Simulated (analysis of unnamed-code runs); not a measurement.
# Polaron hop: electron on Mn in Li₂MnF₅

In Li₂MnF₅ (C2/c) one electron was added, which traps itself on a Mn atom with the lattice distorted round it. The picture follows the energy (PBEsol+U, 64 atoms) while all atoms move in a straight line from the structure with the electron on one atom to that with it on another, 3.7 Å away, keeping the lowest state found at each point.

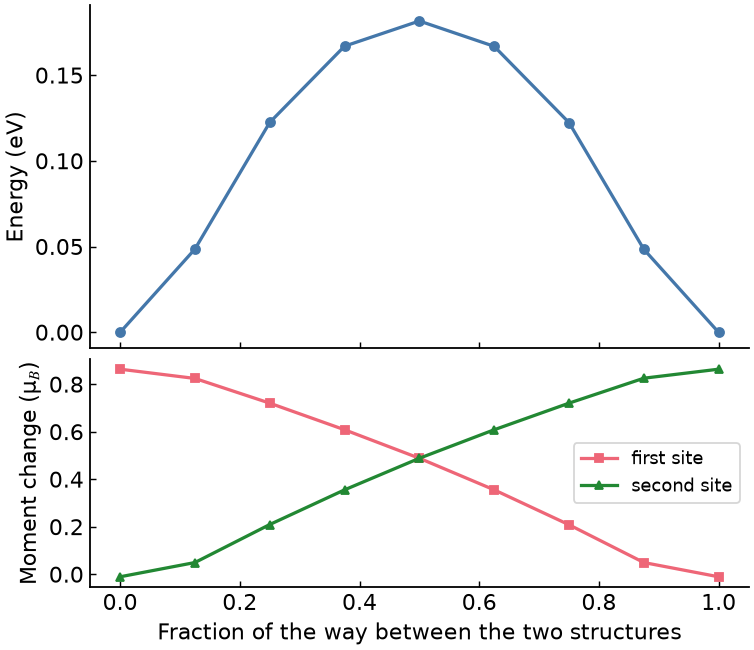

The energy rises to 0.18 eV halfway, and both ends are alike. At the start the electron sits on the first Mn atom, whose moment differs from that in the host by 0.86 μB; at the end it sits on the second. At the top both atoms share it (0.49 and 0.49 μB). The host's moments were all set parallel; with another order the hop can cost something else. The straight line between the structures isn't the lowest path, and only a few of its points were run, so this is a rough figure for the barrier. Both the trapping and the barrier depend on the U that was chosen. The host's structure is taken as given; whether Li₂MnF₅ has it at room conditions isn't tested.

Values given without a source come from calculations.

Measured cost of this study's runs, whether or not they are used above (PBEsol+U, spin-polarised, Li2MnF5, 64 atoms, k-mesh 1×1×1, cutoff 420 eV), all on 4 threads of Arm Neoverse V1, shared host:

| run | charge | runs | wall time |
| --- | --- | --- | --- |
| relaxation of atoms | 0 | 1 | 80 s |
| relaxation of atoms | -1 | 2 | 2.2 to 2.4 min each |
| SCF, from a saved state | -1 | 10 | 21 to 46 s each |
| SCF | -1 | 1 | 40 s |

Each time is that of one step. Some steps read the files of earlier runs, which need not all be listed here.
